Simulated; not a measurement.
**Sb_O (0) in a 80-atom cell of BaZrO3 (I4/mcm)**

One charge state (0) of a substitutional impurity in BaZrO3 (I4/mcm), run in a cell of 80 host atoms with 1 O taken out and 1 Sb put in.

Calculated with an electronic-structure code; plane-wave PAW DFT, PBEsol; relaxation and single points of a defect supercell.

**1. The structure**

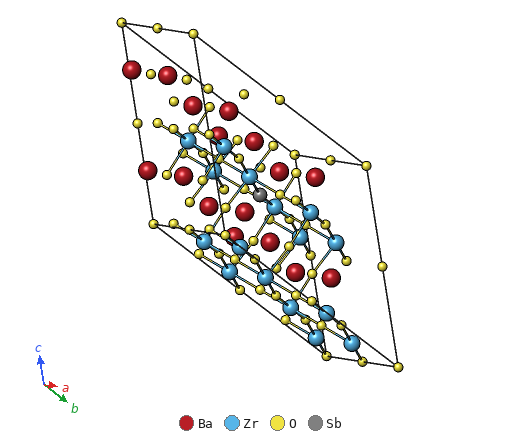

Start, viewed slightly off an axis; barium red, zirconium blue, oxygen yellow, antimony grey. Bonds to atoms that aren't drawn are left out. Some periodic images of atoms are drawn too.

The cell holds 80 atoms: 16 Ba, 16 Zr, 47 O and 1 Sb. Its edges and angles: a = 11.823 Å, b = 11.823 Å, c = 11.823 Å, α = 120.2°, β = 120.2°, γ = 89.7°. It derives from BaZrO3 (space group I4/mcm). Nearest the centre at fractional (0.613, 0.363, 0.476): Sb47 at 0.00 Å, Zr73 at 2.09 Å, Zr54 at 2.09 Å, Ba42 at 2.82 Å, Ba1 at 2.82 Å, O50 at 2.96 Å, O9 at 2.96 Å, O59 at 2.96 Å.

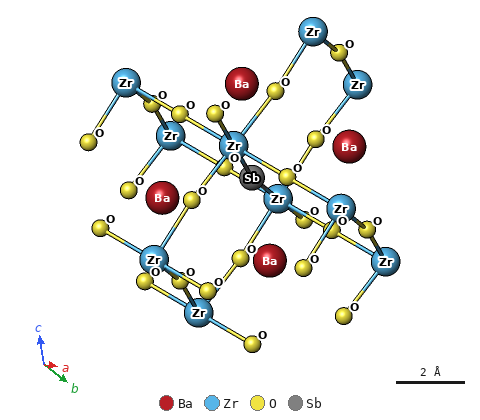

The atoms within 5 Å of the centre.

Known beforehand: the electronic dielectric constant, (4.93, 4.93, 4.98), and the static one, (57.05, 57.05, 52.85), computed on the host (DFPT, PBEsol).

The cell's shortest repeat is 11.8 Å.

Spin is on, and the cell's moment is fixed at 1 μB.

**2. Relaxing the atoms, PBEsol**

Random displacements of about 0.03 Å break the site symmetry at the start, so that the relaxation can reach a distorted minimum if there is one. Forces are taken at the zone centre alone. The electron count is odd, so at least one spin is unpaired; this run locks the moment at 1 μB.

q0_M1.relax/input.yaml reads:

```yaml
crystal:
  lattice:
    - [-5.89717397, 5.89717397, 8.38024882]
    - [5.89717397, -5.89717397, 8.38024882]
    - [5.89717397, 5.89717397, -8.38024882]
  atoms:
    - { symbol: Ba, position: [0.375, 0.125, 0.25] }
    - { symbol: Ba, position: [0.125, 0.375, 0.25] }
    - { symbol: Zr, position: [0.0, 0.0, 0.0] }
    - { symbol: Zr, position: [0.25, 0.25, 0.0] }
    - { symbol: O, position: [0.375, 0.375, 0.0] }
    - { symbol: O, position: [0.125, 0.125, 0.0] }
    - { symbol: O, position: [0.11302813, 0.36302813, 0.47605625] }
    - { symbol: O, position: [0.38697187, 0.13697187, 0.02394375] }
    - { symbol: O, position: [0.36302813, 0.38697187, 0.25] }
    - { symbol: O, position: [0.13697187, 0.11302813, 0.25] }
    - { symbol: Ba, position: [0.375, 0.125, 0.75] }
    - { symbol: Ba, position: [0.125, 0.375, 0.75] }
    - { symbol: Zr, position: [0.0, 0.0, 0.5] }
    - { symbol: Zr, position: [0.25, 0.25, 0.5] }
    - { symbol: O, position: [0.375, 0.375, 0.5] }
    - { symbol: O, position: [0.125, 0.125, 0.5] }
    - { symbol: O, position: [0.11302813, 0.36302813, 0.97605625] }
    - { symbol: O, position: [0.38697187, 0.13697187, 0.52394375] }
    - { symbol: O, position: [0.36302813, 0.38697187, 0.75] }
    - { symbol: O, position: [0.13697187, 0.11302813, 0.75] }
    - { symbol: Ba, position: [0.375, 0.625, 0.25] }
    - { symbol: Ba, position: [0.125, 0.875, 0.25] }
    - { symbol: Zr, position: [0.0, 0.5, 0.0] }
    - { symbol: Zr, position: [0.25, 0.75, 0.0] }
    - { symbol: O, position: [0.375, 0.875, 0.0] }
    - { symbol: O, position: [0.125, 0.625, 0.0] }
    - { symbol: O, position: [0.11302813, 0.86302813, 0.47605625] }
    - { symbol: O, position: [0.38697187, 0.63697187, 0.02394375] }
    - { symbol: O, position: [0.36302813, 0.88697187, 0.25] }
    - { symbol: O, position: [0.13697187, 0.61302813, 0.25] }
    - { symbol: Ba, position: [0.375, 0.625, 0.75] }
    - { symbol: Ba, position: [0.125, 0.875, 0.75] }
    - { symbol: Zr, position: [0.0, 0.5, 0.5] }
    - { symbol: Zr, position: [0.25, 0.75, 0.5] }
    - { symbol: O, position: [0.375, 0.875, 0.5] }
    - { symbol: O, position: [0.125, 0.625, 0.5] }
    - { symbol: O, position: [0.11302813, 0.86302813, 0.97605625] }
    - { symbol: O, position: [0.38697187, 0.63697187, 0.52394375] }
    - { symbol: O, position: [0.36302813, 0.88697187, 0.75] }
    - { symbol: O, position: [0.13697187, 0.61302813, 0.75] }
    - { symbol: Ba, position: [0.875, 0.125, 0.25] }
    - { symbol: Ba, position: [0.625, 0.375, 0.25] }
    - { symbol: Zr, position: [0.5, 0.0, 0.0] }
    - { symbol: Zr, position: [0.75, 0.25, 0.0] }
    - { symbol: O, position: [0.875, 0.375, 0.0] }
    - { symbol: O, position: [0.625, 0.125, 0.0] }
    - { symbol: Sb, position: [0.61302813, 0.36302813, 0.47605625] }
    - { symbol: O, position: [0.88697187, 0.13697187, 0.02394375] }
    - { symbol: O, position: [0.86302813, 0.38697187, 0.25] }
    - { symbol: O, position: [0.63697187, 0.11302813, 0.25] }
    - { symbol: Ba, position: [0.875, 0.125, 0.75] }
    - { symbol: Ba, position: [0.625, 0.375, 0.75] }
    - { symbol: Zr, position: [0.5, 0.0, 0.5] }
    - { symbol: Zr, position: [0.75, 0.25, 0.5] }
    - { symbol: O, position: [0.875, 0.375, 0.5] }
    - { symbol: O, position: [0.625, 0.125, 0.5] }
    - { symbol: O, position: [0.61302813, 0.36302813, 0.97605625] }
    - { symbol: O, position: [0.88697187, 0.13697187, 0.52394375] }
    - { symbol: O, position: [0.86302813, 0.38697187, 0.75] }
    - { symbol: O, position: [0.63697187, 0.11302813, 0.75] }
    - { symbol: Ba, position: [0.875, 0.625, 0.25] }
    - { symbol: Ba, position: [0.625, 0.875, 0.25] }
    - { symbol: Zr, position: [0.5, 0.5, 0.0] }
    - { symbol: Zr, position: [0.75, 0.75, 0.0] }
    - { symbol: O, position: [0.875, 0.875, 0.0] }
    - { symbol: O, position: [0.625, 0.625, 0.0] }
    - { symbol: O, position: [0.61302813, 0.86302813, 0.47605625] }
    - { symbol: O, position: [0.88697187, 0.63697187, 0.02394375] }
    - { symbol: O, position: [0.86302813, 0.88697187, 0.25] }
    - { symbol: O, position: [0.63697187, 0.61302813, 0.25] }
    - { symbol: Ba, position: [0.875, 0.625, 0.75] }
    - { symbol: Ba, position: [0.625, 0.875, 0.75] }
    - { symbol: Zr, position: [0.5, 0.5, 0.5] }
    - { symbol: Zr, position: [0.75, 0.75, 0.5] }
    - { symbol: O, position: [0.875, 0.875, 0.5] }
    - { symbol: O, position: [0.625, 0.625, 0.5] }
    - { symbol: O, position: [0.61302813, 0.86302813, 0.97605625] }
    - { symbol: O, position: [0.88697187, 0.63697187, 0.52394375] }
    - { symbol: O, position: [0.86302813, 0.88697187, 0.75] }
    - { symbol: O, position: [0.63697187, 0.61302813, 0.75] }
  host:
    repeats: [2, 2, 2]
    atoms:
      - { symbol: Ba, position: [0.75, 0.25, 0.5] }
      - { symbol: Ba, position: [0.25, 0.75, 0.5] }
      # ... 8 more atoms of the perfect host
basis:
  ecutwfc: 420
  xc_grid: 2
hamiltonian:
  xc: pbesol
kpoints:
  mp_grid: { grid: [1, 1, 1] }
magnetization:
  spin_polarized: true
  initial_magnetization: 1
  spin_locking: { lock_magnetization: hard }
scf:
  occupations: { method: fixed }
  max_iter: 100
output:
  forces: true
  charged_corrections:
    epsilon: [4.93, 4.93, 4.98]
    static_epsilon: [57.05, 57.05, 52.85]
    defect_position: [0.619684, 0.369684, 0.489367]
relax:
  f_tol: 0.02
  max_steps: 80
  random_displacement: { amplitude: 0.03, seed: 7382 }
checkpoint:
  write: "../q0_M1.relax.run"
  compress: false
  write_wavefunctions: true
  write_every: 100000
```

Launch:

```bash
> dft run input.yaml --threads 4 --pin off --max-ram 6594MiB --backend cpu --events-out ev --progress --plain --runs-dir out
```

Numbers of over 12 decimals in the logs are rounded to 6 here.

The log of the run:

```text
[... repeated set-up lines and file paths are left out, and long positions are rounded to six places ...]
Engine: dft, aarch64-unknown-linux-gnu
Pseudopotentials: kind: paw
Pseudopotential: Ba, paw, valence charge 10, recommended cutoff 420 eV (normal), Ba.paw
Pseudopotential: Zr, paw, valence charge 12, recommended cutoff 420 eV (normal), Zr.paw
Pseudopotential: O, paw, valence charge 6, recommended cutoff 420 eV (normal), O.paw
Pseudopotential: Sb, paw, valence charge 15, recommended cutoff 420 eV (normal), Sb.paw
Functional definition: PBEsol
  exchange = pbesol_x
  correlation = pbesol_c
Crystal: 80 atoms, lattice volume = 1165.748 Å³
Basis set: ecut = 420 eV, 22805 PW (Γ), exchange–correlation on 160×160×160 points (8 copies of the dense FFT grid, shifted against one another)
Bands: 405, of which v1, the nominal top of the filled ones, is band 325 counted from 1 (324 counted from 0)
Symmetry: 1 space group operations
k-points: 1
Non-local potential: Ba, projectors of the file, l = 0: 3, l = 1: 2, l = 2: 2, l = 3: 2
Non-local potential: Zr, projectors of the file, l = 0: 3, l = 1: 2, l = 2: 2, l = 3: 2
Non-local potential: O, projectors of the file, l = 0: 2, l = 1: 2, l = 2: 1
Non-local potential: Sb, projectors of the file, l = 0: 2, l = 1: 2, l = 2: 2, l = 3: 2
PAW form: soft (Blöchl's): semilocal exchange-correlation on the pseudo side does not see the compensation charge
PAW frozen core: Ba, regenerated for the run's functional, and the local potential with it (the file was generated under x = pbe(κ = 0.804, μ = 0.219515), c = pbe(β = 0.066725))
PAW frozen core: Zr, regenerated for the run's functional, and the local potential with it (the file was generated under x = pbe(κ = 0.804, μ = 0.219515), c = pbe(β = 0.066725))
PAW frozen core: O, regenerated for the run's functional, and the local potential with it (the file was generated under x = pbe(κ = 0.804, μ = 0.219515), c = pbe(β = 0.066725))
PAW frozen core: Sb, regenerated for the run's functional, and the local potential with it (the file was generated under x = pbe(κ = 0.804, μ = 0.219515), c = pbe(β = 0.066725))
PAW one-centre angular grid: Ba, 194 points (default); XC on 64 Gauss nodes
PAW one-centre angular grid: Zr, 590 points (default); XC on 64 Gauss nodes
PAW one-centre angular grid: O, 110 points (default); XC on 64 Gauss nodes
PAW one-centre angular grid: Sb, 590 points (default); XC on 64 Gauss nodes
Initial density: superposition of atomic densities (chi_scale 0.1, normalization cell, long waves kept (reshape's long-wave potential 0.34 eV rms))
Starting moments: Σ|m| = 1 μB on 80 of 80 sites
Initial wavefunctions: pseudopotential atomic-orbital guess
Functional: x = pbesol(κ = 0.804, μ = 0.123457), c = pbesol(β = 0.046)
SCF iter   1: F=—  HF=-192769.839720 eV  |F-HF|=—  |Δ(HF+E_count)|=         —  Δρ=3.40e-2 (↑3.27e-2 ↓3.40e-2)  dr2=7.88e1  dr2_m=4.64e-2  M=1.000 μB ∫|m|=1.052 μB  β_m=0.30  ethr=3.10e-3  ⟨swp⟩=5.0  Hψ=2728  notcnv=0  defer=154
preconditioner: auto → Resta (q_TF=auto, 2.475 Å⁻¹)  ε∞=5.1  [insulator: Δε(μ)=0.015 eV  Ē_g=11.735 eV  n_scr=306 (ndim 8)  ℏωp=23.8 eV  f_vac=0.000  ε∞_Penn≈5.1]
spin=Collinear: Resta preconditioning applied to the charge; magnetization (m = ρ↑ − ρ↓) channel mixes plain (no charge-response kernel on spin).
SCF iter   2: F=—  HF=-192759.450300 eV  |F-HF|=—  |Δ(HF+E_count)|=    1.04e1  Δρ=1.68e-2 (↑1.68e-2 ↓1.68e-2)  dr2=2.01e1  dr2_m=1.16e-1  M=1.000 μB ∫|m|=1.118 μB  β_m=0.42  ethr=3.10e-3  ⟨swp⟩=3.0  Hψ=1173  notcnv=0  defer=154
SCF iter   3: F=—  HF=-192756.919165 eV  |F-HF|=—  |Δ(HF+E_count)|=    2.53e0  Δρ=8.74e-3 (↑8.74e-3 ↓8.27e-3)  dr2=4.04e0  dr2_m=2.69e-2  M=1.000 μB ∫|m|=1.110 μB  β_m=0.52  ethr=3.10e-3  ⟨swp⟩=3.0  Hψ=1175  notcnv=0  defer=156
SCF iter   4: F=—  HF=-192756.500988 eV  |F-HF|=—  |Δ(HF+E_count)|=   4.18e-1  Δρ=3.89e-3 (↑3.89e-3 ↓3.70e-3)  dr2=5.70e-1  dr2_m=2.68e-3  M=1.000 μB ∫|m|=1.108 μB  β_m=0.51  ethr=6.23e-4  ⟨swp⟩=3.0  Hψ=1550  notcnv=0  defer=155
SCF iter   5: F=—  HF=-192756.455112 eV  |F-HF|=—  |Δ(HF+E_count)|=   4.59e-2  Δρ=1.47e-3 (↑1.29e-3 ↓1.47e-3)  dr2=6.72e-2  dr2_m=2.19e-3  M=1.000 μB ∫|m|=1.103 μB  β_m=0.66  ethr=8.78e-5  ⟨swp⟩=3.0  Hψ=1243  notcnv=0  defer=157
SCF iter   6: F=—  HF=-192756.477281 eV  |F-HF|=—  |Δ(HF+E_count)|=   2.22e-2  Δρ=3.84e-4 (↑3.73e-4 ↓3.84e-4)  dr2=5.76e-3  dr2_m=1.26e-4  M=1.000 μB ∫|m|=1.094 μB  β_m=0.71  ethr=1.04e-5  ⟨swp⟩=3.0  Hψ=1308  notcnv=0  defer=157
SCF iter   7: F=—  HF=-192756.480449 eV  |F-HF|=—  |Δ(HF+E_count)|=   3.17e-3  Δρ=1.88e-4 (↑1.84e-4 ↓1.88e-4)  dr2=1.33e-3  dr2_m=1.02e-5  M=1.000 μB ∫|m|=1.091 μB  β_m=0.66  ethr=8.88e-7  ⟨swp⟩=2.0  Hψ=1418  notcnv=0  defer=157
SCF iter   8: F=—  HF=-192756.480476 eV  |F-HF|=—  |Δ(HF+E_count)|=   2.71e-5  Δρ=5.92e-5 (↑5.40e-5 ↓5.92e-5)  dr2=1.35e-4  dr2_m=1.49e-6  M=1.000 μB ∫|m|=1.090 μB  β_m=0.74  ethr=2.04e-7  ⟨swp⟩=2.0  Hψ=1141  notcnv=0  defer=157
SCF iter   9: F=—  HF=-192756.480532 eV  |F-HF|=—  |Δ(HF+E_count)|=   5.58e-5  Δρ=1.99e-5 (↑1.99e-5 ↓1.99e-5)  dr2=1.65e-5  dr2_m=1.47e-7  M=1.000 μB ∫|m|=1.090 μB  β_m=0.76  ethr=2.07e-8  ⟨swp⟩=2.0  Hψ=1126  notcnv=0  defer=157
SCF iter  10: F=-192756.480535 eV  HF=-192756.480535 eV  |F-HF|=9.71e-7  |Δ(HF+E_count)|=   3.83e-6  Δρ=7.67e-6 (↑7.59e-6 ↓7.67e-6)  dr2=2.78e-6  dr2_m=1.22e-8  M=1.000 μB ∫|m|=1.090 μB  ethr=1.54e-9  ⟨swp⟩=4.0  Hψ=2147  notcnv=0
SCF 1 converged in 10 iterations: F = -192756.480535 eV  dr2 = 2.78e-6
  greatest PAW one-centre occupation: 1.004 electrons in one spin orbital (limit 2), on the Sb atom at site 46 (counted from 0), in its partial waves of l = 2
relax step   1: F+E_penalty+E_count = -192756.48053451 eV  Δ(F+E_penalty+E_count) = +0.000e0 eV  max|allowed force component| = 1.317e1 eV/Å  Δτ_max = 0.0000 Å  (10 SCF iters, dr2 threshold 1.00e-5 eV, accepted)
[... the SCF cycles and remarks between the steps are left out from here to the last step ...]
relax step   2: F+E_penalty+E_count = -192761.11591108 eV  Δ(F+E_penalty+E_count) = -4.635e0 eV  max|allowed force component| = 3.689e0 eV/Å  Δτ_max = 0.1949 Å  (6 SCF iters, dr2 threshold 1.00e-4 eV, accepted)
relax step   3: F+E_penalty+E_count = -192762.98632648 eV  Δ(F+E_penalty+E_count) = -1.870e0 eV  max|allowed force component| = 1.412e0 eV/Å  Δτ_max = 0.1948 Å  (7 SCF iters, dr2 threshold 1.00e-4 eV, accepted)
relax step   4: F+E_penalty+E_count = -192764.06622684 eV  Δ(F+E_penalty+E_count) = -1.080e0 eV  max|allowed force component| = 1.321e0 eV/Å  Δτ_max = 0.2000 Å  (9 SCF iters, dr2 threshold 1.00e-4 eV, accepted)
relax step   5: F+E_penalty+E_count = -192764.67846201 eV  Δ(F+E_penalty+E_count) = -6.122e-1 eV  max|allowed force component| = 6.553e-1 eV/Å  Δτ_max = 0.1952 Å  (7 SCF iters, dr2 threshold 1.00e-4 eV, accepted)
relax step   6: F+E_penalty+E_count = -192764.89742487 eV  Δ(F+E_penalty+E_count) = -2.190e-1 eV  max|allowed force component| = 5.107e-1 eV/Å  Δτ_max = 0.2000 Å  (7 SCF iters, dr2 threshold 1.00e-4 eV, accepted)
relax step   7: F+E_penalty+E_count = -192765.09058896 eV  Δ(F+E_penalty+E_count) = -1.932e-1 eV  max|allowed force component| = 2.796e-1 eV/Å  Δτ_max = 0.1620 Å  (7 SCF iters, dr2 threshold 6.42e-5 eV, accepted)
relax step   8: F+E_penalty+E_count = -192765.12845402 eV  Δ(F+E_penalty+E_count) = -3.787e-2 eV  max|allowed force component| = 1.605e-1 eV/Å  Δτ_max = 0.0583 Å  (6 SCF iters, dr2 threshold 2.34e-5 eV, accepted)
relax step   9: F+E_penalty+E_count = -192765.13647819 eV  Δ(F+E_penalty+E_count) = -8.024e-3 eV  max|allowed force component| = 4.520e-2 eV/Å  Δτ_max = 0.0545 Å  (5 SCF iters, dr2 threshold 7.72e-6 eV, accepted)
relax step  10: F+E_penalty+E_count = -192765.13796002 eV  Δ(F+E_penalty+E_count) = -1.482e-3 eV  max|allowed force component| = 2.373e-2 eV/Å  Δτ_max = 0.0213 Å  (8 SCF iters, accepted)
SCF iter   1: F=—  HF=-192765.137478 eV  |F-HF|=—  |Δ(HF+E_count)|=         —  Δρ=1.56e-4 (↑1.51e-4 ↓1.56e-4)  dr2=9.84e-4  dr2_m=5.92e-6  M=1.000 μB ∫|m|=1.099 μB  β_m=0.30  ethr=1.34e-6  ⟨swp⟩=5.0  Hψ=1805  notcnv=0  defer=157
SCF iter   2: F=—  HF=-192765.137339 eV  |F-HF|=—  |Δ(HF+E_count)|=   1.39e-4  Δρ=1.08e-4 (↑1.05e-4 ↓1.08e-4)  dr2=4.83e-4  dr2_m=3.23e-6  M=1.000 μB ∫|m|=1.099 μB  β_m=0.62  ethr=1.52e-7  ⟨swp⟩=2.0  Hψ=926  notcnv=0  defer=152
SCF iter   3: F=—  HF=-192765.137226 eV  |F-HF|=—  |Δ(HF+E_count)|=   1.13e-4  Δρ=3.89e-5 (↑3.53e-5 ↓3.89e-5)  dr2=6.66e-5  dr2_m=1.84e-7  M=1.000 μB ∫|m|=1.099 μB  β_m=0.55  ethr=7.44e-8  ⟨swp⟩=2.0  Hψ=1070  notcnv=0  defer=148
SCF iter   4: F=—  HF=-192765.138352 eV  |F-HF|=—  |Δ(HF+E_count)|=   1.13e-3  Δρ=9.80e-6 (↑9.80e-6 ↓9.52e-6)  dr2=4.51e-6  dr2_m=2.23e-8  M=1.000 μB ∫|m|=1.099 μB  β_m=0.72  ethr=1.03e-8  ⟨swp⟩=2.0  Hψ=1118  notcnv=0  defer=148
SCF iter   5: F=—  HF=-192765.138352 eV  |F-HF|=—  |Δ(HF+E_count)|=   3.59e-8  Δρ=3.75e-6 (↑3.58e-6 ↓3.75e-6)  dr2=5.60e-7  dr2_m=1.21e-9  M=1.000 μB ∫|m|=1.099 μB  β_m=0.71  ethr=6.95e-10  ⟨swp⟩=2.0  Hψ=1094  notcnv=0  defer=148
SCF iter   6: F=—  HF=-192765.138352 eV  |F-HF|=—  |Δ(HF+E_count)|=   7.16e-9  Δρ=1.93e-6 (↑1.90e-6 ↓1.93e-6)  dr2=1.48e-7  dr2_m=3.45e-10  M=1.000 μB ∫|m|=1.099 μB  β_m=0.64  ethr=1.54e-11  ⟨swp⟩=4.0  Hψ=2765  notcnv=0
SCF iter   7: F=-192765.138352 eV  HF=-192765.138352 eV  |F-HF|=4.28e-9  |Δ(HF+E_count)|=   9.49e-9  Δρ=4.87e-7 (↑4.73e-7 ↓4.87e-7)  dr2=8.30e-9  dr2_m=8.85e-11  M=1.000 μB ∫|m|=1.099 μB  ethr=1.54e-11  ⟨swp⟩=3.5  Hψ=1931  notcnv=0
SCF 11 converged in 7 iterations: F = -192765.138352 eV  dr2 = 8.30e-9
relax step  11: F+E_penalty+E_count = -192765.13835168 eV  Δ(F+E_penalty+E_count) = -3.917e-4 eV  max|allowed force component| = 1.083e-2 eV/Å  Δτ_max = 0.0065 Å  (7 SCF iters, accepted)
NSCF: frozen V_eff on 1 k-points
the band table was solved once a step of the walk had ended and its energy, with any forces and stress, was formed, with the checks that follow a solve (3288 applications of the Hamiltonian). They found nothing against the state; [...]
SCF converged after 7 iterations
Stability checked in part: among states of this total moment the steps that led to this state did not find it unstable. No probe was made; neither looks for a lower state of another moment (fixed_total_moment; see scf.lower_state_search)
Magnetization: 1.0000 μB (325.0000 up, 324.0000 down)
Absolute magnetization: 1.1041 μB (∫|ρ↑−ρ↓|, with the PAW one-centre terms)
Spin contamination: 0.0026 ħ² per cell (⟨S²⟩ above its minimum at these occupations)
Per-site moments (μB) at R_I (Å): [(0.015324, 1.103700), (0.000229919, 1.105873), (-8.777592609822863e-5, 0.854236), [... 77 left out ...]
Free energy (F): -192765.138352 eV
Harris-Foulkes:  -192765.138352 eV  (|F-HF|=4.28e-9)
Internal energy: -192765.138352 eV  (E = F + TS)
E sigma→0 (E₀):  -192765.138352 eV
Fermi energy:    11.984670 (↑ 11.832953, ↓ 11.984670) eV
--- Per-component energies (eV) ---
  E_band       = -1423.719196
  E_kinetic    = 16579.977586
  E_local      = -31506.274603  (includes V_loc(G=0)·N_el)
  E_nonlocal   = 4804.397344
  E_hartree    = 11275.754927
  E_xc         = -8881.999484
  E_vxc        = -9814.993994  (∫ρ·V_xc dr)
  E_paw        = -140286.954463  (= ΣΔE_a)
  E_vpaw       = -4038.450389  (= ΣTr[D̂ρ^β])
  E_aug_tail   = 0.115587  (compensation charges beyond the density's cutoff)
  E_ewald      = -44757.220092
  E_core_change = 7.064846  (= ΣΔE_core)
  E_smearing   = -0.000000  (= −TS)
  E_closure    = 0.000000  (closes the sum)
  Σ components = -192765.138352   (vs F -192765.138352, Δ=0.00e0)
--- Forces (eV/Å), atoms counted from 1 ---
  atom   1  Ba     0.00168041     0.00143462     0.00451234
  atom   2  Ba     0.00127509    -0.00004953    -0.00074029
  [... 6 atoms left out ...]
  atom   9  O     -0.00331785    -0.00883013     0.00004542
  [... 32 atoms left out ...]
  atom  42  Ba     0.00121986     0.00216174    -0.00569057
  [... 4 atoms left out ...]
  atom  47  Sb     0.00238545    -0.00269049     0.00209203
  [... 2 atoms left out ...]
  atom  50  O      0.00044356    -0.00535808    -0.00101520
  [... 3 atoms left out ...]
  atom  54  Zr    -0.00767131     0.00349668     0.00227521
  [... 4 atoms left out ...]
  atom  59  O      0.00106808    -0.00022601     0.00033983
  [... 13 atoms left out ...]
  atom  73  Zr    -0.00017074     0.00937764    -0.00227200
  [... 2 atoms left out ...]
  atom  76  O      0.00046678    -0.00227732    -0.00144541
  [... 3 atoms left out ...]
  atom  80  O     -0.00202644    -0.00085722     0.00077085
  max |Σ_I F_I| component: 2.44e-5 eV/Å
--- Band table (eV) ---
  k-point 0 ↑: bands = ["-36.9813", "-36.9795", "-36.9794", "-36.9777", [... 397 left out ...] "17.2505", "17.2772", "17.3244", "17.3624"]
  k-point 0 ↓: bands = ["-36.9814", "-36.9796", "-36.9795", "-36.9778", [... 397 left out ...] "17.2718", "17.2800", "17.3288", "17.3742"]
--- Relaxed structure (11 steps of the walk, 11 accepted, 0 SCFs on fresh bases) ---
  F+E_penalty+E_count = -192765.13835168 eV   max|allowed force component| = 1.083e-2 eV/Å
  atoms:
    - { symbol: Ba, position: [0.347293, 0.097312, 0.226158] }
    - { symbol: Ba, position: [0.110999, 0.370443, 0.241728] }
    [... 6 atoms left out ...]
    - { symbol: O, position: [0.340427, 0.412915, 0.253660] }
    [... 32 atoms left out ...]
    - { symbol: Ba, position: [0.628568, 0.378587, 0.226471] }
    [... 4 atoms left out ...]
    - { symbol: Sb, position: [0.606694, 0.356818, 0.464295] }
    [... 2 atoms left out ...]
    - { symbol: O, position: [0.662885, 0.090416, 0.253611] }
    [... 3 atoms left out ...]
    - { symbol: Zr, position: [0.776885, 0.217613, 0.494775] }
    [... 4 atoms left out ...]
    - { symbol: O, position: [0.866128, 0.384942, 0.751505] }
    [... 13 atoms left out ...]
    - { symbol: Zr, position: [0.467474, 0.527035, 0.494765] }
    [... 2 atoms left out ...]
    - { symbol: O, position: [0.600999, 0.652661, 0.503924] }
    [... 3 atoms left out ...]
    - { symbol: O, position: [0.634934, 0.616171, 0.751528] }
```

Wall time 3.3 min (4 threads of Arm Neoverse V2, shared host); peak memory 3 GiB.

(Continued in part 2 of 3.)

[Logs are printed without paths, hosts, clocks, repeated set-up lines and the standing remarks that a program may print on its own settings, such as how far it seeks lower states.]

[Hosts, paths, dates, database ids (printed as entryN), source tags and the programs' standing remarks are cut or masked in the printed files.]

[A defect's name tells the site on which it was built; relaxed atoms can leave that site.]

[For some hosts the program warned that the k-mesh of the response run may be too coarse for force constants and the static dielectric constant; such warnings are not shown here.]
